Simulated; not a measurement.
# NbRu: single points about a listed cell

How do energy, forces, pressure and gap of NbRu change under moves of single atoms, random distortions, further strains and shifts, distortions that keep the symmetry, other functionals? Each case is one self-consistent run.

Computed with an electronic-structure code (DFT PBEsol, scalar-relativistic, plane waves, PAW, unless a step's input says otherwise).

1 further run of the same task is left out (set aside as unsound or not needed).

## (1) The system as given

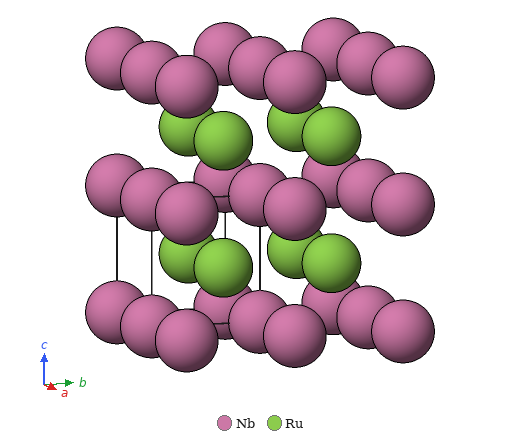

Start, viewed slightly off an axis; niobium pink, ruthenium green. 2×2×2 cells are drawn. Atoms on the faces are drawn again on the opposite ones.

As a file:

```
Nb Ru
1.0
     3.00000    0.00000    0.00000
     0.00000    3.00000    0.00000
     0.00000    0.00000    3.38000
Nb Ru
1 1
Direct
  0.00000 0.00000 0.00000
  0.50000 0.50000 0.50000
```

The structure comes from the Crystallography Open Database.

## (2) A random distortion, cell strained

The change: strain xx, yy, zz, yz, xz, xy = -4.5, -3.2, -3.0, -2.0, -0.7, +0.4 %; atoms moved by 0.15 Å root mean square, at most 0.15 Å.

input.yaml

```yaml
crystal:
  lattice:
    - [2.86473, 0.01233, -0.01995]
    - [0.01233, 2.90451, -0.06]
    - [-0.022477, -0.0676, 3.2776874]
  atoms:
    - { symbol: Nb, position: [0.0334, -0.0304966667, -0.0189230769] }
    - { symbol: Ru, position: [0.4666, 0.5304966667, 0.5189230769] }
basis:
  ecutwfc: 420
kpoints:
  mp_grid: { grid: [12, 12, 12] }
hamiltonian:
  xc: pbesol
scf:
  occupations: { method: gaussian, width: 0.1 }
output:
  forces: true
  stress: true
  eigenvalues: true
  populations: true
```

The program printed (excerpt; [...] marks lines left out):

```text
Warning: RAYON_NUM_THREADS=1 ignored (pool sized by the plan → 1); use --threads N
[...]
Pseudopotentials: kind: paw
Pseudopotential: Nb, paw, valence charge 13, recommended cutoff 420 eV (normal), Nb.paw
Pseudopotential: Ru, paw, valence charge 16, recommended cutoff 420 eV (normal), Ru.paw
Functional definition: PBEsol
[...]
Crystal: 2 atoms, lattice volume = 27.259 Å³
Basis set: ecut = 420 eV, 529 PW (Γ), exchange–correlation on 40×40×48 points (8 copies of the dense FFT grid, shifted against one another)
Bands: 19, of which v1, the nominal top of the filled ones, is band 15 counted from 1 (14 counted from 0)
Symmetry: 1 space group operations
Space group: P1 (ITA 1), of the structure as read, at distance tolerance 3.0e-5 Å
k-points: 868 of 1728 (time reversal used)
[...]
SCF iter   1: F=—  HF=-10311.447241 eV  |F-HF|=—  |Δ(HF+E_count)|=         —  Δρ=1.09e-2  dr2=2.76e-2  ethr=1.77e-3  ⟨swp⟩=5.2  Hψ=70509  notcnv=0
[...]
SCF iter   6: F=-10311.439241 eV  HF=-10311.439241 eV  |F-HF|=3.13e-8  |Δ(HF+E_count)|=   4.25e-8  Δρ=1.67e-5  dr2=6.33e-8  ethr=3.45e-10  ⟨swp⟩=5.8  Hψ=73550  notcnv=0
[...]
SCF converged after 6 iterations
Free energy (F): -10311.439241 eV
[...]
E sigma→0 (E₀):  -10311.434766 eV
Entropy (-TS):   -0.008949 eV (-4.475 meV/atom)
Fermi energy:    24.373742 eV
[...]
--- Forces (eV/Å), atoms counted from 1 ---
  atom   1  Nb    -1.84014308     1.97450134     1.52767254
  atom   2  Ru     1.84010343    -1.97447883    -1.52787633
[...]
--- Stress (GPa, compression-positive) ---
       52.995618      -3.527865      -2.237270
       -3.527864      48.918063       8.533336
       -2.237265       8.533333      52.934643
  P = ⅓ Tr σ = 51.6161 GPa (516.161 kbar)
--- Band table (eV; the first three rows and the last of 868) ---
  k-point 0: bands = ["-48.4978", "-30.5095", "-18.6924", "-18.4663", "-18.4265", "-6.5454", "-6.2661", "-6.2117", "16.6166", "17.5063", "17.9020", "21.3244", "21.8428", "23.1373", "24.3551", "26.2547", "28.1939", "28.6809", "29.7195"]
[...]
--- Löwdin populations: 2 sites ---
  site symbol       q [e]
     0     Nb     12.9417
     1     Ru     15.9292
  spilling = 0.004451 (of n_electrons = 29.000000)
```

It took 29 s on 1 thread of an x86-64 CPU, shared host; peak memory 0.75 GiB.

Site by site:

| atom | Löwdin electrons |
| --- | --- |
| Nb1 | 12.94 |
| Ru2 | 15.93 |

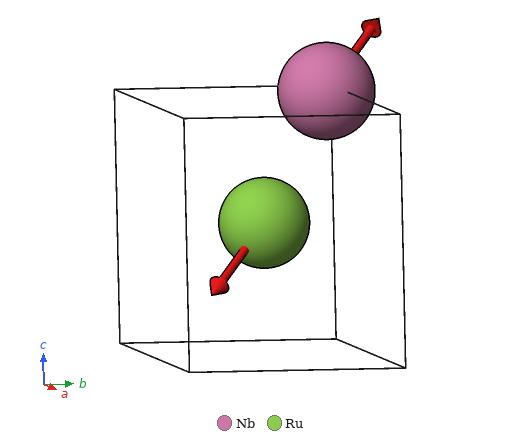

The distorted cell with the forces as red arrows; the longest stands for 3.10 eV/Å.

## (3) Functional and cell changed: r2SCAN

Against the listed cell: strain xx, yy, zz, yz, xz, xy = +3.7, +3.7, +3.7, +0.0, +0.0, +0.0 %.

input.yaml

```yaml
crystal:
  lattice:
    - [3.11001, 0.0, 0.0]
    - [0.0, 3.11001, 0.0]
    - [0.0, 0.0, 3.5039446]
  atoms:
    - { symbol: Nb, position: [0.0, 0.0, 0.0] }
    - { symbol: Ru, position: [0.5, 0.5, 0.5] }
basis:
  ecutwfc: 500
kpoints:
  mp_grid: { grid: [14, 14, 12] }
hamiltonian:
  xc: r2scan
scf:
  occupations: { method: gaussian, width: 0.1 }
output:
  forces: true
  stress: true
  eigenvalues: true
```

The program printed (excerpt; [...] marks lines left out):

```text
Warning: RAYON_NUM_THREADS=1 ignored (pool sized by the plan → 1); use --threads N
[...]
[... 1 set-up line as earlier in the session ...]
Pseudopotential: Nb, paw, valence charge 13, recommended cutoff 500 eV (meta_gga), Nb.paw
Pseudopotential: Ru, paw, valence charge 16, recommended cutoff 500 eV (meta_gga), Ru.paw
Functional definition: r2SCAN
[...]
Crystal: 2 atoms, lattice volume = 33.891 Å³
Basis set: ecut = 500 eV, 865 PW (Γ), exchange–correlation on 96×96×108 points (64 copies of the dense FFT grid, shifted against one another)
Bands: 19, of which v1, the nominal top of the filled ones, is band 15 counted from 1 (14 counted from 0)
Symmetry: 16 space group operations
Space group: P4/mmm (ITA 123), of the structure as read, at distance tolerance 3.2e-5 Å
k-points: 252 of 2352
[...]
SCF iter   1: F=—  HF=-10454.707762 eV  |F-HF|=—  |Δ(HF+E_count)|=         —  Δρ=2.00e-2  dr2=2.77e-1  dr2_τ=3.34e-2  ethr=1.77e-3  ⟨swp⟩=4.7  Hψ=19710  notcnv=0
[...]
SCF iter   7: F=-10454.680303 eV  HF=-10454.680303 eV  |F-HF|=2.78e-8  |Δ(HF+E_count)|=   4.22e-7  Δρ=1.34e-5  dr2=5.51e-8  dr2_τ=5.10e-9  ethr=3.45e-10  ⟨swp⟩=5.7  Hψ=21288  notcnv=0
[...]
SCF converged after 7 iterations
Free energy (F): -10454.680303 eV
[...]
E sigma→0 (E₀):  -10454.674759 eV
Entropy (-TS):   -0.011088 eV (-5.544 meV/atom)
Fermi energy:    19.066728 eV
[...]
--- Forces (eV/Å), atoms counted from 1 ---
  atom   1  Nb    -0.00000000     0.00000000     0.00000000
  atom   2  Ru     0.00000000     0.00000000     0.00000000
[...]
--- Stress (GPa, compression-positive) ---
      -14.704946       0.000000       0.000000
        0.000000     -14.704946       0.000000
        0.000000       0.000000     -16.350650
  P = ⅓ Tr σ = -15.2535 GPa (-152.535 kbar)
--- Band table (eV; the first three rows and the last of 252) ---
  k-point 0: bands = ["-55.8350", "-38.3158", "-25.0344", "-24.9904", "-24.9904", "-13.5274", "-13.3825", "-13.3825", "11.5879", "13.7501", "13.9740", "16.8883", "16.8883", "17.7763", "19.3908", "20.7235", "22.5188", "22.6328", "22.6328"]
[...]
```

Wall time 13 s (1 thread of an x86-64 CPU, shared host); peak memory 0.57 GiB.

## (4) A random distortion, cell strained

The change: strain xx, yy, zz, yz, xz, xy = +2.9, +5.2, +3.8, +0.4, +1.9, -3.0 %; atoms moved by 0.03 Å root mean square, at most 0.03 Å.

input.yaml

```yaml
crystal:
  lattice:
    - [3.0867, -0.09, 0.05556]
    - [-0.09, 3.15687, 0.01158]
    - [0.0625976, 0.0130468, 3.5067838]
  atoms:
    - { symbol: Nb, position: [-0.0003933333, -0.0020866667, 0.0086745562] }
    - { symbol: Ru, position: [0.5003933333, 0.5020866667, 0.4913254438] }
basis:
  ecutwfc: 420
kpoints:
  mp_grid: { grid: [12, 12, 10] }
hamiltonian:
  xc: pbesol
scf:
  occupations: { method: gaussian, width: 0.1 }
output:
  forces: true
  stress: true
  eigenvalues: true
```

The program printed (excerpt; [...] marks lines left out):

```text
Warning: RAYON_NUM_THREADS=1 ignored (pool sized by the plan → 1); use --threads N
[...]
[... 4 set-up lines as earlier in the session ...]
[...]
Crystal: 2 atoms, lattice volume = 34.131 Å³
Basis set: ecut = 420 eV, 661 PW (Γ), exchange–correlation on 48×48×48 points (8 copies of the dense FFT grid, shifted against one another)
Bands: 19, of which v1, the nominal top of the filled ones, is band 15 counted from 1 (14 counted from 0)
[... 1 set-up line as earlier in the session ...]
Space group: P1 (ITA 1), of the structure as read, at distance tolerance 3.2e-5 Å
k-points: 724 of 1440 (time reversal used)
[...]
SCF iter   1: F=—  HF=-10312.063379 eV  |F-HF|=—  |Δ(HF+E_count)|=         —  Δρ=6.47e-3  dr2=8.49e-3  ethr=1.77e-3  ⟨swp⟩=4.9  Hψ=54976  notcnv=0
[...]
SCF iter   6: F=-10312.062058 eV  HF=-10312.062058 eV  |F-HF|=7.09e-8  |Δ(HF+E_count)|=   7.31e-8  Δρ=1.52e-5  dr2=9.92e-8  ethr=3.45e-10  ⟨swp⟩=5.4  Hψ=60969  notcnv=0
[...]
SCF converged after 6 iterations
Free energy (F): -10312.062058 eV
[...]
E sigma→0 (E₀):  -10312.054636 eV
Entropy (-TS):   -0.014844 eV (-7.422 meV/atom)
Fermi energy:    18.782084 eV
[...]
--- Forces (eV/Å), atoms counted from 1 ---
  atom   1  Nb     0.00392314     0.03017911    -0.06426328
  atom   2  Ru    -0.00393500    -0.03018529     0.06451872
[...]
--- Stress (GPa, compression-positive) ---
      -17.821721       2.065083      -1.098778
        2.065081     -20.836420      -0.311768
       -1.098776      -0.311768     -19.901502
  P = ⅓ Tr σ = -19.5199 GPa (-195.199 kbar)
--- Band table (eV; the first three rows and the last of 724) ---
  k-point 0: bands = ["-53.8377", "-36.5642", "-23.8625", "-23.8150", "-23.7675", "-12.5505", "-12.4371", "-12.3771", "11.7311", "13.7300", "13.9558", "16.3753", "17.0795", "17.5701", "19.0908", "20.3201", "21.8003", "22.0660", "22.6450"]
[...]
```

Wall time 22 s (1 thread of an x86-64 CPU, shared host); peak memory 0.76 GiB.

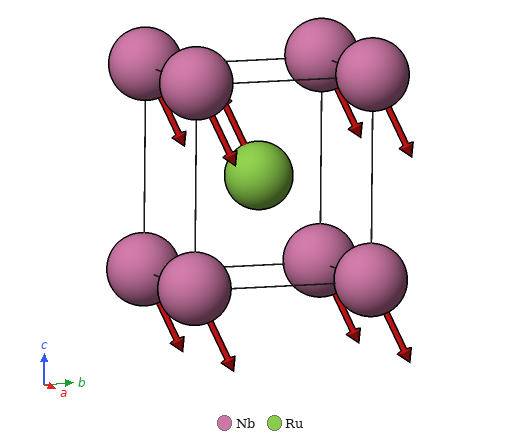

The distorted cell with the forces as red arrows; the longest stands for 0.07 eV/Å.

## (5) A change within the space group

The change: strain xx, yy, zz, yz, xz, xy = +2.4, +2.4, +0.9, +0.0, +0.0, +0.0 %.

input.yaml

```yaml
crystal:
  lattice:
    - [3.07254, 0.0, 0.0]
    - [0.0, 3.07254, 0.0]
    - [0.0, 0.0, 3.4110284]
  atoms:
    - { symbol: Nb, position: [0.0, 0.0, 0.0] }
    - { symbol: Ru, position: [0.5, 0.5, 0.5] }
basis:
  ecutwfc: 420
kpoints:
  mp_grid: { grid: [14, 14, 12] }
hamiltonian:
  xc: pbesol
scf:
  occupations: { method: gaussian, width: 0.1 }
output:
  forces: true
  stress: true
  eigenvalues: true
  populations: true
```

The program printed (excerpt; [...] marks lines left out):

```text
Warning: RAYON_NUM_THREADS=1 ignored (pool sized by the plan → 1); use --threads N
[...]
[... 4 set-up lines as earlier in the session ...]
[...]
Crystal: 2 atoms, lattice volume = 32.202 Å³
Basis set: ecut = 420 eV, 643 PW (Γ), exchange–correlation on 48×48×48 points (8 copies of the dense FFT grid, shifted against one another)
Bands: 19, of which v1, the nominal top of the filled ones, is band 15 counted from 1 (14 counted from 0)
[... 2 set-up lines as earlier in the session ...]
k-points: 252 of 2352
[...]
SCF iter   1: F=—  HF=-10312.271875 eV  |F-HF|=—  |Δ(HF+E_count)|=         —  Δρ=5.95e-3  dr2=8.07e-3  ethr=1.77e-3  ⟨swp⟩=5.0  Hψ=19456  notcnv=0
[...]
SCF converged after 6 iterations
Free energy (F): -10312.270309 eV
[...]
E sigma→0 (E₀):  -10312.264450 eV
Entropy (-TS):   -0.011717 eV (-5.859 meV/atom)
Fermi energy:    20.193227 eV
[...]
--- Forces (eV/Å), atoms counted from 1 ---
  atom   1  Nb    -0.00000000    -0.00000000     0.00000000
  atom   2  Ru     0.00000000     0.00000000     0.00000000
[...]
--- Stress (GPa, compression-positive) ---
       -9.627932       0.000000       0.000000
        0.000000      -9.627932       0.000000
        0.000000       0.000000      -8.512984
  P = ⅓ Tr σ = -9.2563 GPa (-92.563 kbar)
--- Band table (eV; the first three rows and the last of 252) ---
  k-point 0: bands = ["-52.5453", "-35.1145", "-22.5579", "-22.5154", "-22.5154", "-11.0980", "-10.9481", "-10.9481", "12.8454", "14.6785", "14.8788", "17.9754", "17.9754", "18.8038", "20.5013", "21.7291", "23.7085", "23.8811", "23.8811"]
[...]
--- Löwdin populations: 2 sites ---
  site symbol       q [e]
     0     Nb     12.8549
     1     Ru     15.9797
  spilling = 0.005703 (of n_electrons = 29.000000)
```

Run time: 5.8 s. Hardware: 1 thread of an x86-64 CPU, shared host; peak memory 0.46 GiB.

By site:

| atom | Löwdin electrons |
| --- | --- |
| Nb1 | 12.86 |
| Ru2 | 15.98 |

The Löwdin counts miss 0.17 of the 29 electrons, which the atomic orbitals do not span, so they are no charges.

[end of part 1 of 2]
